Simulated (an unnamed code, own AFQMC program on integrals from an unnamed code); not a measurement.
# AlN (triplet): AFQMC on the coupled-cluster ladder at distance Al1–N2 = 1.979 Å, 6-31G

How near does AFQMC come to the top of the ladder for AlN (triplet)?

Program: unnamed code, Gaussian basis, and an in-house AFQMC program on its integrals; all values are calculated. Level of theory: 6-31G, frozen cores. These are calculated values, not measurements.

To be run: Full CI; PBE (unrestricted); r2SCAN (unrestricted); PBE0 (unrestricted); B3LYP (unrestricted); wB97M-V (unrestricted); B2PLYP (unrestricted); CCSD(T) on UHF; Full CI; Full CI (quintet); CCSDT(Q) on UHF; CCSDTQ on UHF; Phaseless AFQMC, CISD trial on UHF.

2 further runs of the same task are left out: 2 that didn't finish.

## (1) What is computed

The geometry derives from a PBE0/def2-TZVP stationary point (not a proven minimum). One bond is set to the value named and the two fragments are kept rigid.

2 atoms, charge 0, spin multiplicity 3.

Atoms are counted from 1 here; the program's logs count them from 0.

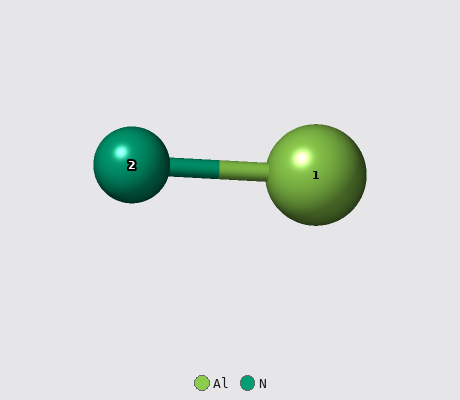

The geometry (aluminium green, nitrogen teal); atoms are numbered from 1 in the order of the file.

Coordinates:

```xyz
2
charge 0, multiplicity 3
Al    0.0000    0.0000    0.0000
N     0.0000    0.0000    1.9790
```

## (2) Full CI

in.yaml reads:

```yaml
crystal:
  periodic: [false, false, false]
  atoms:
    - {symbol: Al, position_ang: [0.000000, 0.000000, 0.000000]}
    - {symbol: N, position_ang: [0.000000, 0.000000, 1.979000]}
basis:
  gaussian: {orbitals: 6-31G}
magnetization: {spin_polarized: false, initial_magnetization: 2}
correlation: {method: fci, electrons: outside_noble_gas}
```

Started as:

```bash
> dft run in.yaml --threads 1 --pin off --events-out ev --progress --plain --max-ram 24576MiB --backend cuda --devices 0, --max-vram 18GiB
```

What it wrote, cut to the lines that bear on the results:

```text
Functional definition: HF
  name "HF"
  cite "Fock, Z. Phys. 61, 126 (1930) doi:10.1007/BF01340294"
  parent pbe
[...]
453 factors; integrals over basis functions are off by at most 1.4e-7 eV
[...]
mean field -8061.32046839 eV, -296.2480630541 hartree, gradient 5.1e-6 eV, S^2 2.000000; 12 other end points of the search recorded, 0 dependent functions left out
[...]
determinant -8061.32046839 eV, -296.2480630541 hartree, with singles and doubles -8064.17739761 eV, -296.3530532665 hartree
determinant -8060.67490074 eV, -296.2243388806 hartree, with singles and doubles -8063.99895700 eV, -296.3464956949 hartree
determinant -8061.32046839 eV, -296.2480630541 hartree, with singles and doubles -8064.17837664 eV, -296.3530892451 hartree
determinant -8060.67490074 eV, -296.2243388806 hartree, with singles and doubles -8064.01450319 eV, -296.3470670070 hartree
6 core orbitals not correlated: weight in the atoms' cores, before any rotation towards them, 1.000 or more for the frozen orbitals, at most 0.000 for the correlated occupied ones
reference -8061.32046839 eV, -296.2480630541 hartree; 5, 3 occupied and 11, 13 virtual orbitals, 453 factors
state -8064.24440717 eV, -296.3555158223 hartree
Total energy: -8064.24440717 eV, -296.3555158223 hartree
```

Wall time 18 s (1 × NVIDIA H100 80GB HBM3 with 1 thread of AMD EPYC 7R13 (Zen 3), shared host); peak host memory 1.5 GiB.

From the report: 827,648 determinants, symmetry A2.

## (3) PBE (unrestricted)

in.yaml reads:

```yaml
crystal:
  periodic: [false, false, false]
  atoms:
    - {symbol: Al, position_ang: [0.000000, 0.000000, 0.000000]}
    - {symbol: N, position_ang: [0.000000, 0.000000, 1.979000]}
basis:
  gaussian: {orbitals: 6-31G}
magnetization: {spin_polarized: true, initial_magnetization: 2}
hamiltonian: {xc: {name: PBE}}
output: {orbitals: {seedname: orbitals}}
```

Started as:

```bash
> dft run in.yaml --threads 1 --pin off --events-out ev --progress --plain --max-ram 8192MiB --backend cpu
```

What it wrote:

```text
Functional definition: PBE
  name "PBE"
  cite "Perdew, Burke & Ernzerhof, Phys. Rev. Lett. 77, 3865 (1996) doi:10.1103/PhysRevLett.77.3865"
  parent pbe
  parameter kappa = 0.804
  parameter beta = 0.06672455060314922
  exchange = pbe_x(kappa = kappa, mu = beta*pi^2/3)
  correlation = pbe_c(beta = beta)
270 factors; integrals over basis functions are off by at most 1.1e-4 eV
mean field evaluation 1: about -8064.8101 eV, gradient 4.2e1 eV
mean field evaluation 2: about -7943.3306 eV, gradient 9.6e1 eV
mean field evaluation 4: about -8074.6447 eV, gradient 1.6e1 eV
mean field evaluation 8: about -8076.4370 eV, gradient 6.1e-2 eV
mean field evaluation 16: about -8076.4371 eV, gradient 2.4e-6 eV
mean field evaluation 32: about -8076.3637 eV, gradient 1.1e-2 eV
mean field evaluation 64: about -8076.4371 eV, gradient 2.4e-6 eV
mean field -8076.43714083 eV, -296.8035905199 hartree, gradient 2.4e-6 eV, S^2 2.031569; 8 other end points of the search recorded, 0 dependent functions left out
reference -8076.43716992 eV, -296.8035915887 hartree; 11, 9 occupied and 11, 13 virtual orbitals, 270 factors
Total energy: -8076.43716992 eV, -296.8035915887 hartree
```

Run time: 1.2 s. Hardware: 1 thread of AMD EPYC 7R13 (Zen 3), shared host; peak memory 1.5 GiB.

From the report: ⟨S²⟩ of the determinant 2.032 (pure triplet: 2.00).

## (4) r2SCAN (unrestricted)

in.yaml, as its differences from that of step 3:

```diff
@@ -8,3 +8,2 @@
 magnetization: {spin_polarized: true, initial_magnetization: 2}
-hamiltonian: {xc: {name: PBE}}
-output: {orbitals: {seedname: orbitals}}
+hamiltonian: {xc: {name: r2SCAN}}
```

Launched as before.

What it wrote, cut to the lines that bear on the results:

```text
Functional definition: r2SCAN
  name "r2SCAN"
  cite "Furness, Kaplan, Ning, Perdew & Sun, J. Phys. Chem. Lett. 11, 8208 (2020) doi:10.1021/acs.jpclett.0c02405"
  cite "Furness, Kaplan, Ning, Perdew & Sun, J. Phys. Chem. Lett. 11, 9248 (2020) doi:10.1021/acs.jpclett.0c03077"
  parent r2scan
[...]
270 factors; integrals over basis functions are off by at most 1.1e-4 eV
[...]
mean field -8080.20753411 eV, -296.9421499173 hartree, gradient 8.6e-6 eV, S^2 2.082790; 11 other end points of the search recorded, 0 dependent functions left out
reference -8080.20754650 eV, -296.9421503725 hartree; 11, 9 occupied and 11, 13 virtual orbitals, 270 factors
Total energy: -8080.20754650 eV, -296.9421503725 hartree
```

Run time: 3.5 s. Hardware: 1 thread of AMD EPYC 7R13 (Zen 3), shared host; peak memory 1.5 GiB.

From the report: ⟨S²⟩ of the determinant 2.083 (pure triplet: 2.00).

## (5) PBE0 (unrestricted)

in.yaml, as its differences from that of step 4:

```diff
@@ -8,2 +8,3 @@
 magnetization: {spin_polarized: true, initial_magnetization: 2}
-hamiltonian: {xc: {name: r2SCAN}}
+hamiltonian: {xc: {name: PBE0}}
+output: {orbitals: {seedname: orbitals}}
```

The command is unchanged.

What it wrote, cut to the lines that bear on the results:

```text
Functional definition: PBE0
  name "PBE0"
  cite "Adamo & Barone, J. Chem. Phys. 110, 6158 (1999) doi:10.1063/1.478522"
  cite "Perdew, Burke & Ernzerhof, Phys. Rev. Lett. 77, 3865 (1996) doi:10.1103/PhysRevLett.77.3865"
  parent pbe
[...]
270 factors; integrals over basis functions are off by at most 1.1e-4 eV
[...]
mean field -8077.04693628 eV, -296.8260000893 hartree, gradient 2.6e-6 eV, S^2 2.006180; 3 other end points of the search recorded, 0 dependent functions left out
reference -8077.04695712 eV, -296.8260008550 hartree; 11, 9 occupied and 11, 13 virtual orbitals, 270 factors
Total energy: -8077.04695712 eV, -296.8260008550 hartree
```

It took 1.2 s on 1 thread of AMD EPYC 7R13 (Zen 3), shared host; peak memory 1.5 GiB.

From the report: ⟨S²⟩ of the determinant 2.006 (pure triplet: 2.00).

## (6) B3LYP (unrestricted)

in.yaml, as its differences from that of step 5:

```diff
@@ -8,3 +8,2 @@
 magnetization: {spin_polarized: true, initial_magnetization: 2}
-hamiltonian: {xc: {name: PBE0}}
-output: {orbitals: {seedname: orbitals}}
+hamiltonian: {xc: {name: B3LYP}}
```

The command is unchanged.

What it wrote, cut to the lines that bear on the results:

```text
Functional definition: B3LYP
  name "B3LYP"
  cite "Stephens, Devlin, Chabalowski & Frisch, J. Phys. Chem. 98, 11623 (1994) doi:10.1021/j100096a001"
  cite "Becke, Phys. Rev. A 38, 3098 (1988) doi:10.1103/PhysRevA.38.3098"
  cite "Lee, Yang & Parr, Phys. Rev. B 37, 785 (1988) doi:10.1103/PhysRevB.37.785"
  cite "Vosko, Wilk & Nusair, Can. J. Phys. 58, 1200 (1980) doi:10.1139/p80-159"
[...]
270 factors; integrals over basis functions are off by at most 1.1e-4 eV
[...]
mean field -8082.49816367 eV, -297.0263290007 hartree, gradient 3.7e-6 eV, S^2 2.005319; 2 other end points of the search recorded, 0 dependent functions left out
reference -8082.49833452 eV, -297.0263352794 hartree; 11, 9 occupied and 11, 13 virtual orbitals, 270 factors
Total energy: -8082.49833452 eV, -297.0263352794 hartree
```

It took 1.2 s on 1 thread of AMD EPYC 7R13 (Zen 3), shared host; peak memory 1.5 GiB.

From the report: ⟨S²⟩ of the determinant 2.005 (pure triplet: 2.00).

## (7) wB97M-V (unrestricted)

in.yaml, as its differences from that of step 6:

```diff
@@ -8,2 +8,3 @@
 magnetization: {spin_polarized: true, initial_magnetization: 2}
-hamiltonian: {xc: {name: B3LYP}}
+hamiltonian: {xc: {name: wB97M-V}}
+output: {orbitals: {seedname: orbitals}}
```

The command is unchanged.

What it wrote, cut to the lines that bear on the results:

```text
Functional definition: wB97M-V
  name "wB97M-V"
  cite "Mardirossian & Head-Gordon, J. Chem. Phys. 144, 214110 (2016) doi:10.1063/1.4952647"
  cite "Becke, J. Chem. Phys. 107, 8554 (1997) doi:10.1063/1.475007"
  cite "Vydrov & Van Voorhis, J. Chem. Phys. 133, 244103 (2010) doi:10.1063/1.3521275"
  # Of w^i u^j: cxij and so on, Table III.
[...]
  gx(w, u) = 1 - cx + cx01*u + cx10*w
  gss(w, u) = css00 + css04*u^4 + css10*w + css20*w^2 + css43*w^4*u^3
  gos(w, u) = cos00 + cos10*w + (cos20 + cos21*u)*w^2 + (cos60 + cos61*u)*w^6
[...]
      + integral(e_c_pw_mod_opposite_spin*gos(b97_w_opposite, b97_u_opposite)) + vv10(b, c)
270 factors; integrals over basis functions are off by at most 1.1e-4 eV
108 factors; integrals over basis functions are off by at most 2.4e-6 eV
[...]
mean field -8081.20988407 eV, -296.9789855988 hartree, gradient 5.4e-6 eV, S^2 2.006202; 2 other end points of the search recorded, 0 dependent functions left out
reference -8081.20991617 eV, -296.9789867783 hartree; 11, 9 occupied and 11, 13 virtual orbitals, 270 factors
Total energy: -8081.20991617 eV, -296.9789867783 hartree
```

Run time: 3.7 s. Hardware: 1 thread of AMD EPYC 7R13 (Zen 3), shared host; peak memory 1.5 GiB.

From the report: ⟨S²⟩ of the determinant 2.006 (pure triplet: 2.00).

## (8) B2PLYP (unrestricted)

in.yaml, as its differences from that of step 7:

```diff
@@ -8,3 +8,3 @@
 magnetization: {spin_polarized: true, initial_magnetization: 2}
-hamiltonian: {xc: {name: wB97M-V}}
-output: {orbitals: {seedname: orbitals}}
+hamiltonian: {xc: {name: B2PLYP}}
+correlation: {electrons: outside_noble_gas}
```

Same command.

What it wrote, cut to the lines that bear on the results:

```text
Functional definition: B2PLYP
  name "B2PLYP"
  cite "Grimme, J. Chem. Phys. 124, 034108 (2006) doi:10.1063/1.2148954"
  cite "Becke, Phys. Rev. A 38, 3098 (1988) doi:10.1103/PhysRevA.38.3098"
  cite "Lee, Yang & Parr, Phys. Rev. B 37, 785 (1988) doi:10.1103/PhysRevB.37.785"
[...]
270 factors; integrals over basis functions are off by at most 1.1e-4 eV
[...]
mean field -8076.04527507 eV, -296.7891897187 hartree, gradient 5.7e-6 eV, S^2 2.008725; 9 other end points of the search recorded, 0 dependent functions left out
6 core orbitals not correlated: weight in the atoms' cores, before any rotation towards them, 1.000 or more for the frozen orbitals, at most 0.000 for the correlated occupied ones
reference -8076.04538193 eV, -296.7891936457 hartree; 5, 3 occupied and 11, 13 virtual orbitals, 270 factors
second order -2.88724769 eV of doubles, -0.00000000 eV of singles
Total energy: -8076.82493880 eV, -296.8178418325 hartree
```

It took 2.3 s on 1 thread of AMD EPYC 7R13 (Zen 3), shared host; peak memory 1.5 GiB.

From the report: ⟨S²⟩ of the determinant 2.009 (pure triplet: 2.00).

## (9) CCSD(T) on UHF

in.yaml, as its differences from that of step 8:

```diff
@@ -8,3 +8,2 @@
 magnetization: {spin_polarized: true, initial_magnetization: 2}
-hamiltonian: {xc: {name: B2PLYP}}
-correlation: {electrons: outside_noble_gas}
+correlation: {method: ccsd_t, electrons: outside_noble_gas, hamiltonian_folder: ham}
```

Started as:

```bash
> dft run in.yaml --threads 1 --pin off --events-out ev --progress --plain --max-ram 24576MiB --backend cuda --devices 0, --max-vram 18GiB
```

What it wrote, cut to the lines that bear on the results:

```text
Functional definition: HF
  name "HF"
  cite "Fock, Z. Phys. 61, 126 (1930) doi:10.1007/BF01340294"
  parent pbe
[...]
270 factors; integrals over basis functions are off by at most 1.1e-4 eV
[...]
mean field -8061.40440137 eV, -296.2511475340 hartree, gradient 3.0e-8 eV, S^2 2.023964; 20 other end points of the search recorded, 0 dependent functions left out
determinant -8061.40440137 eV, -296.2511475340 hartree, with singles and doubles -8064.17936602 eV, -296.3531256040 hartree
determinant -8061.40439329 eV, -296.2511472372 hartree, with singles and doubles -8064.17951808 eV, -296.3531311922 hartree
determinant -8060.87041417 eV, -296.2315238666 hartree, with singles and doubles -8064.01044859 eV, -296.3469180032 hartree
determinant -8058.55103017 eV, -296.1462880769 hartree, with singles and doubles -8061.10882297 eV, -296.2402852283 hartree
determinant -8058.32414419 eV, -296.1379501707 hartree, with singles and doubles -8061.32384449 eV, -296.2481871234 hartree
determinant -8061.40440137 eV, -296.2511475340 hartree, with singles and doubles -8064.18065727 eV, -296.3531730565 hartree
determinant -8061.40439329 eV, -296.2511472372 hartree, with singles and doubles -8064.18069254 eV, -296.3531743528 hartree
determinant -8060.87041417 eV, -296.2315238666 hartree, with singles and doubles -8064.02306794 eV, -296.3473817555 hartree
[...]
6 core orbitals not correlated: weight in the atoms' cores, before any rotation towards them, 1.000 or more for the frozen orbitals, at most 0.000 for the correlated occupied ones
reference -8061.40439329 eV, -296.2511472372 hartree; 5, 3 occupied and 11, 13 virtual orbitals, 270 factors
second order -2.15294004 eV of doubles, -0.00000000 eV of singles
cycle   1  -2.77629331 eV  change    5.9e-6 eV  update   3.1e-6
cycle   2  -2.77628836 eV  change    5.0e-6 eV  update   2.1e-6
perturbative correction -0.04479505 eV, -0.0016461877 hartree
Total energy: -8064.22547669 eV, -296.3548201401 hartree
```

Wall time 21 s (1 × NVIDIA H100 80GB HBM3 with 1 thread of AMD EPYC 7R13 (Zen 3), shared host); peak host memory 1.5 GiB.

From the report: ⟨S²⟩ of the determinant 2.020 (pure triplet: 2.00); correlation -2.8211 eV; T1 0.022; largest double amplitude 0.08.

This run also writes the integrals to the folder ham.

## (10) Full CI

in.yaml reads:

```yaml
hamiltonian:
  integrals:
    folder: ../ham
correlation: {method: fci}
```

Same command.

What it wrote:

```text
Functional definition: HF
  name "HF"
  cite "Fock, Z. Phys. 61, 126 (1930) doi:10.1007/BF01340294"
  parent pbe
  exchange = exact_x
  correlation = 0
reference -8061.40439329 eV, -296.2511472372 hartree; 5, 3 occupied and 11, 13 virtual orbitals, 270 factors
state -8064.24513791 eV, -296.3555426766 hartree
Total energy: -8064.24513791 eV, -296.3555426766 hartree
```

It took 16 s on 1 × NVIDIA H100 80GB HBM3 with 1 thread of AMD EPYC 7R13 (Zen 3), shared host; peak host memory 1.5 GiB.

From the report: 612,960 determinants.

(Continued in part 2 of 2.)
